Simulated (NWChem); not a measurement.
**C3H6 (propene): levels of theory compared**

We compute a comparison of 6 runs (BHLYP/cc-pVDZ, CAM-B3LYP/cc-pVDZ, M06-2X/cc-pVDZ, M06-L/cc-pVDZ, PBE0/cc-pVDZ, r2SCAN/cc-pVDZ) of C3H6 (propene). 

Program for the calculation: NWChem 7.3.0.

**What is known from experiment.**

These values are infrared band positions of propene formed by reaction, either in the gas phase or isolated in solid argon.

In the gas phase, propene produced from 2-propanol over heated alumina absorbs at 3092, 1652 and 920 cm⁻¹, alongside acetone [3]. The first two fit the antisymmetric =CH₂ stretch and the C=C stretch, and are the clearest to compare. The 920 cm⁻¹ band is less selective, because the =CH₂ wag and a skeletal mode with C–C stretching character lie close together there.

In argon at 4 K, propene from the pyrolysis of 2-cyclopentenone shows bands at 998 and 1044 cm⁻¹, identified by their match with literature spectra [2]. They probably correspond to the vinyl C–H out-of-plane bend and a methyl rock.

A band at 1027 cm⁻¹, seen in argon at 3.5 K after 254 nm irradiation, was assigned to a CC wagging mode of propene [1]. This is unusual, since the vinyl wagging modes normally lie near 990 and 910 cm⁻¹, and the assignment is doubtful as a benchmark.

Harmonic calculations should lie above the observed fundamentals through anharmonicity, by roughly 4–5% for the C–H stretch and 2% for the C=C stretch.

Sources

[1] "The enol of isobutyric acid" (2024, doi:10.1039/d4cc01140f)
[2] "Thermal Decomposition of 2-Cyclopentenone" (2024, doi:10.1021/acs.jpca.4c05532)
[3] "Na-Influenced Bulk and Surface Properties of the So-Called Iota(ι)-Alumina: Spectroscopy and Microscopy Studies" (2021, doi:10.3389/fchem.2021.633877)

The runs below aren't set against these values.

**1. Starting point**

The species is C3H6 (9 atoms), meant as a singlet with charge 0. As SMILES, `C=CC`. The shape is that of a PBE0-D4/def2-TZVP optimisation.

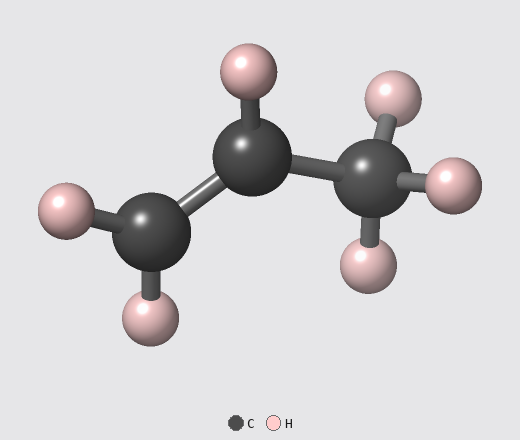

Viewed from a chosen angle; carbon dark grey, hydrogen pink.

**2. Energy and forces at BHLYP/cc-pVDZ (run 1)**

geom.xyz

```xyz
9
C3H6
C     -1.129400     0.554100    -0.580200
C      0.157600     0.266300    -0.447400
C      0.744900    -0.543600     0.656400
H     -1.864800     0.202700     0.137400
H     -1.495500     1.149800    -1.408200
H      0.857000     0.641500    -1.192300
H      1.261600    -1.425300     0.264300
H      1.490400     0.033400     1.212800
H     -0.021900    -0.879100     1.357300
```

geom.nw

```
start geom
title "C3H6"
memory total 2200 mb
charge 0
geometry noautosym nocenter noautoz
 load format xyz geom.xyz
end
basis spherical bse
 * library cc-pVDZ
end
dft
 xc bhlyp
 grid xfine
 convergence energy 1e-08
 maxiter 100
 mulliken
 print low
end
task dft gradient
```

On the command line:

```
nwchem geom.nw > geom.out
```

Standard output:

```text
[...]
 d= 0,ls=0.0,diis     1   -117.8014653989 -1.89D+02  5.07D-03  1.82D-01     3.5
[...]
 d= 0,ls=0.0,diis     8   -117.8295683340 -1.13D-09  5.35D-07  3.06D-09    24.0
         Total DFT energy =     -117.829568333967
      One electron energy =     -297.297629612554
           Coulomb energy =      126.896462290717
    Exchange-Corr. energy =      -18.426527016087
 Nuclear repulsion energy =       70.998126003957
[...]
      Total Density - Mulliken Population Analysis
     ---------------------------------------------
    Atom       Charge   Shell Charges
 -----------   ------   -------------------------------------------------------
    1 C    6     6.00   2.01  0.66  0.37  2.04  0.87  0.05
    2 C    6     6.15   2.01  0.67  0.49  2.04  0.87  0.08
    3 C    6     5.99   2.01  0.66  0.32  2.11  0.84  0.05
    4 H    1     0.98   0.75  0.20  0.03
    5 H    1     0.98   0.75  0.19  0.03
    6 H    1     1.00   0.76  0.21  0.03
    7 H    1     0.96   0.75  0.18  0.03
    8 H    1     0.96   0.75  0.18  0.03
    9 H    1     0.98   0.75  0.20  0.03
[...]
                         DFT ENERGY GRADIENTS
    atom               coordinates                        gradient
                 x          y          z           x          y          z
   1 C      -2.134257   1.047097  -1.096419   -0.000727   0.000137  -0.000047
   2 C       0.297821   0.503234  -0.845463    0.001643  -0.001024   0.001172
   3 C       1.407657  -1.027255   1.240416   -0.000781   0.000563  -0.000771
   4 H      -3.523961   0.383047   0.259648    0.000480   0.000256  -0.000486
   5 H      -2.826085   2.172807  -2.661112    0.000180  -0.000495   0.000704
   6 H       1.619495   1.212259  -2.253120   -0.000396  -0.000205   0.000438
   7 H       2.384078  -2.693426   0.499455   -0.000364   0.000819   0.000253
   8 H       2.816448   0.063117   2.291860   -0.000532  -0.000430  -0.000560
   9 H      -0.041385  -1.661258   2.564925    0.000497   0.000380  -0.000703
 Task  times  cpu:       28.9s     wall:       28.9s
[...]
```

Wall time 29 s (1 thread of Intel Xeon Platinum 8375C at 2.90GHz (Ice Lake), shared host); peak memory 0.14 GiB.

**3. Energy and forces at CAM-B3LYP/cc-pVDZ (run 2)**

run.nw

```
start run
memory 2200 mb
charge 0
geometry units angstroms noautosym nocenter noautoz
  C     -1.129400     0.554100    -0.580200
  C      0.157600     0.266300    -0.447400
  C      0.744900    -0.543600     0.656400
  H     -1.864800     0.202700     0.137400
  H     -1.495500     1.149800    -1.408200
  H      0.857000     0.641500    -1.192300
  H      1.261600    -1.425300     0.264300
  H      1.490400     0.033400     1.212800
  H     -0.021900    -0.879100     1.357300
end
basis spherical bse
  * library cc-pVDZ
end
dft
  xc xcamb88 1.00 lyp 0.81 vwn_5 0.19 hfexch 1.00
  cam 0.33 cam_alpha 0.19 cam_beta 0.46
  grid xfine
  convergence energy 1e-08
  direct
  iterations 100
  mulliken
end
task dft gradient
```

On the command line:

```
nwchem run.nw > run.out
```

Standard output:

```text
[...]
          Wavefunction type:  closed shell.
          No. of atoms     :     9
          No. of electrons :    24
[...]
          Charge           :     0
          Spin multiplicity:     1
[...]
          AO basis - number of functions:    72
[...]
              XC Information
              --------------
                     Hartree-Fock (Exact) Exchange  1.000
                   CAM-Becke88 Exchange Functional  1.000
                      VWN V Correlation Functional  0.190 local
              Lee-Yang-Parr Correlation Functional  0.810
[...]
 d= 0,ls=0.0,diis     1   -117.8011189329 -1.89D+02  6.08D-03  2.32D-01     5.1
[...]
 d= 0,ls=0.0,diis     8   -117.8296569570 -1.48D-09  5.86D-07  3.32D-09    38.9
         Total DFT energy =     -117.829656956991
      One electron energy =     -297.347365164462
           Coulomb energy =      126.934058719872
    Exchange-Corr. energy =      -18.414476516358
 Nuclear repulsion energy =       70.998126003957
[...]
      Total Density - Mulliken Population Analysis
     ---------------------------------------------
    Atom       Charge   Shell Charges
 -----------   ------   -------------------------------------------------------
    1 C    6     5.99   2.01  0.66  0.36  2.08  0.83  0.04
    2 C    6     6.13   2.01  0.67  0.47  2.07  0.84  0.07
    3 C    6     5.98   2.01  0.65  0.30  2.14  0.82  0.05
    4 H    1     0.99   0.74  0.22  0.03
    5 H    1     0.99   0.75  0.21  0.03
    6 H    1     1.01   0.75  0.23  0.03
    7 H    1     0.97   0.74  0.20  0.03
    8 H    1     0.97   0.74  0.20  0.03
    9 H    1     0.98   0.74  0.21  0.03
[...]
  wavefunction    = closed shell
[...]
                         DFT ENERGY GRADIENTS
    atom               coordinates                        gradient
                 x          y          z           x          y          z
   1 C      -2.134257   1.047097  -1.096419    0.000674  -0.000232   0.000186
   2 C       0.297821   0.503234  -0.845463   -0.000389   0.000636  -0.000891
   3 C       1.407657  -1.027255   1.240416    0.000183  -0.000716   0.000964
   4 H      -3.523961   0.383047   0.259648    0.003799   0.001964  -0.003913
   5 H      -2.826085   2.172807  -2.661112    0.001853  -0.003282   0.004588
   6 H       1.619495   1.212259  -2.253120   -0.003670  -0.001926   0.003870
   7 H       2.384078  -2.693426   0.499455   -0.002551   0.004377   0.001740
   8 H       2.816448   0.063117   2.291860   -0.003624  -0.002651  -0.002830
   9 H      -0.041385  -1.661258   2.564925    0.003726   0.001831  -0.003713
[...]
```

Wall time 54 s (1 thread of Intel Xeon Platinum 8375C at 2.90GHz (Ice Lake), shared host); peak memory 0.14 GiB.

Runs 3 to 5 aren't shown in full; the table further down has their settings and results.

**4. Energy and forces at r2SCAN/cc-pVDZ (run 6)**

c3h6.nw

```
start c3h6
title "C3H6 gradient"
memory 2200 mb
charge 0
geometry units angstrom noautosym nocenter noautoz
 C       -1.129400       0.554100      -0.580200
 C        0.157600       0.266300      -0.447400
 C        0.744900      -0.543600       0.656400
 H       -1.864800       0.202700       0.137400
 H       -1.495500       1.149800      -1.408200
 H        0.857000       0.641500      -1.192300
 H        1.261600      -1.425300       0.264300
 H        1.490400       0.033400       1.212800
 H       -0.021900      -0.879100       1.357300
end
basis "ao basis" spherical bse
 * library cc-pVDZ
end
dft
 xc r2scan
 grid xfine
 convergence energy 1e-08
 maxiter 100
 mulliken
 print medium
end
task dft gradient
```

On the command line:

```
nwchem c3h6.nw > c3h6.out
```

Standard output:

```text
[...]
          Wavefunction type:  closed shell.
          No. of atoms     :     9
          No. of electrons :    24
[...]
          Charge           :     0
          Spin multiplicity:     1
[...]
          AO basis - number of functions:    72
[...]
              XC Information
              --------------
                      r^2SCAN Method XC Functional
               r^2SCAN metaGGA Exchange Functional  1.000
                     r^2SCAN Correlation Potential  1.000
[...]
 d= 0,ls=0.0,diis     1   -117.8066205333 -1.89D+02  5.56D-03  1.98D-01     4.4
[...]
 d= 0,ls=0.0,diis     8   -117.8290103303 -7.62D-10  2.00D-06  3.59D-08    32.0
         Total DFT energy =     -117.829010330300
      One electron energy =     -297.349419297112
           Coulomb energy =      126.939430518569
    Exchange-Corr. energy =      -18.417147555713
 Nuclear repulsion energy =       70.998126003957
[...]
      Total Density - Mulliken Population Analysis
     ---------------------------------------------
    Atom       Charge   Shell Charges
 -----------   ------   -------------------------------------------------------
    1 C    6     6.02   2.01  0.67  0.41  2.05  0.84  0.04
    2 C    6     6.16   2.01  0.68  0.52  2.04  0.83  0.07
    3 C    6     6.01   2.01  0.67  0.35  2.11  0.83  0.04
    4 H    1     0.98   0.75  0.20  0.03
    5 H    1     0.97   0.75  0.18  0.03
    6 H    1     1.00   0.76  0.21  0.03
    7 H    1     0.95   0.74  0.17  0.03
    8 H    1     0.95   0.74  0.17  0.03
    9 H    1     0.97   0.75  0.19  0.03
[...]
  wavefunction    = closed shell
                         DFT ENERGY GRADIENTS
    atom               coordinates                        gradient
                 x          y          z           x          y          z
   1 C      -2.134257   1.047097  -1.096419    0.008135  -0.001968   0.001059
   2 C       0.297821   0.503234  -0.845463   -0.008194   0.003356  -0.003193
   3 C       1.407657  -1.027255   1.240416    0.001422  -0.001571   0.001978
   4 H      -3.523961   0.383047   0.259648    0.004659   0.002329  -0.004683
   5 H      -2.826085   2.172807  -2.661112    0.002330  -0.003832   0.005319
   6 H       1.619495   1.212259  -2.253120   -0.004864  -0.002342   0.004796
   7 H       2.384078  -2.693426   0.499455   -0.003231   0.004885   0.001889
   8 H       2.816448   0.063117   2.291860   -0.004413  -0.002831  -0.003129
   9 H      -0.041385  -1.661258   2.564925    0.004155   0.001974  -0.004036
[...]
```

Run time: 42 s. Hardware: 1 thread of Intel Xeon Platinum 8375C at 2.90GHz (Ice Lake), shared host; peak memory 0.14 GiB.

**5. Overview of the runs**

| run | level | energy (Eh) | largest force (eV/Å) | wall time |
| --- | --- | --- | --- | --- |
| 1 | BHLYP/cc-pVDZ | -117.829568 | 0.116 | 29 s |
| 2 | CAM-B3LYP/cc-pVDZ | -117.829657 | 0.305 | 54 s |
| 3 | M06-2X/cc-pVDZ | -117.843360 | 0.281 | 43 s |
| 4 | M06-L/cc-pVDZ | -117.890329 | 0.480 | 53 s |
| 5 | PBE0/cc-pVDZ | -117.758311 | 0.331 | 32 s |
| 6 | r2SCAN/cc-pVDZ | -117.829010 | 0.484 | 42 s |

**6. Summary of results**

| quantity | value |
| --- | --- |
| run 6: total energy | -117.82901 Eh |
| run 6: dipole moment | 0.45 D |
| run 6: HOMO energy | -6.31 eV |
| run 6: LUMO energy | -0.10 eV |
| run 6: HOMO–LUMO gap | 6.21 eV |
| run 6: largest force on an atom | 0.484 eV/Å |

In words: Over runs 2, 3, 4, 5, 6 the dipole moment (its size) runs from 0.39 D (M06-2X/cc-pVDZ) to 0.47 D (M06-L/cc-pVDZ). Over runs 2, 3, 6 the HOMO–LUMO gap runs from 6.21 eV (r2SCAN/cc-pVDZ) to 10.60 eV (CAM-B3LYP/cc-pVDZ). Totals of different functionals can't be ranked against each other. All runs together took 4.2 min, the longest 54 s.
